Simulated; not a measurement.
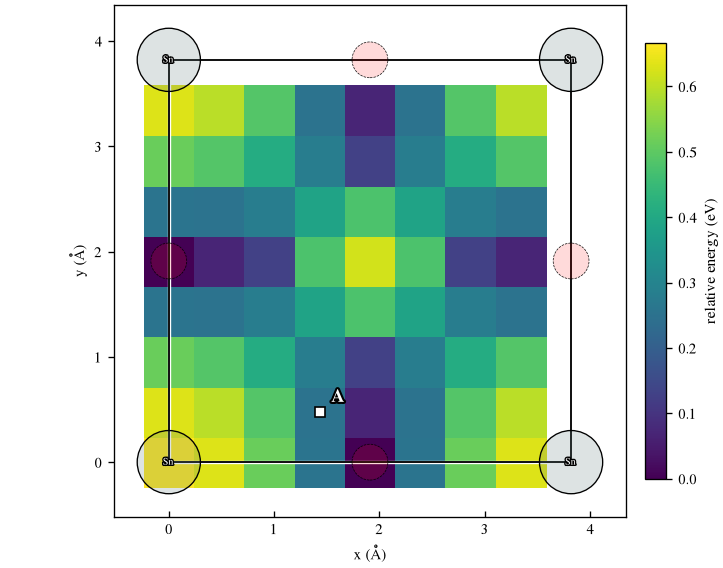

C on a two-dimensional sheet of SnO (4 atoms of substrate and one adsorbate in a 1 × 1 cell). C is moved over the surface cell; relaxed at each place: the height of the adsorbate's atoms; substrate rigid; the origin of the map has the adsorbate above Sn4. Places are given modulo a cell vector. The map is drawn in real space over the plane of the surface. Grid: 8 × 8 points; 15 points were computed and 49 follow by symmetry. All energies are given in eV relative to the lowest grid point. Energies and slopes of some neighbouring points disagree (a jump in structure or state, or too coarse a mesh). The relaxed height changes by up to 0.9 Å between neighbouring points. The magnetic moment jumps between some neighbouring points. With one adsorbate in each 1 × 1 cell, its nearest image is 3.8 Å away, so neighbouring adsorbates interact. Computed with DFT PBE+D3(BJ), scalar-relativistic, plane waves, PAW. Settings: cutoff 420 eV, k-mesh 7×7×1, gaussian smearing 0.05 eV, spin-polarised.

Drawn: one coloured cell a grid point, labelled circles for the atoms of the top layer and small ones for the second layer, the outline of one cell of the plane, the point A.

Q: Which way does the force act at A, and how strong is it?

A: A, at (3/8, 1/8) of the cell vectors, is not a stationary point. The computed force is 0.65 eV/Å in the plane, pointing right in the picture (components 0.65 and 0.00 eV/Å).

PAW datasets: the set soft_1.

The run behind this (5 atoms in its input) needed 26 min of wall time on one thread of Arm Neoverse V1. Launch command: `dft run input.yaml --threads 1 --pin off --max-ram 3072MiB --backend cpu --events-out ev --progress --plain --runs-dir out`. The host was shared, so the time is rough. The program was a development build.
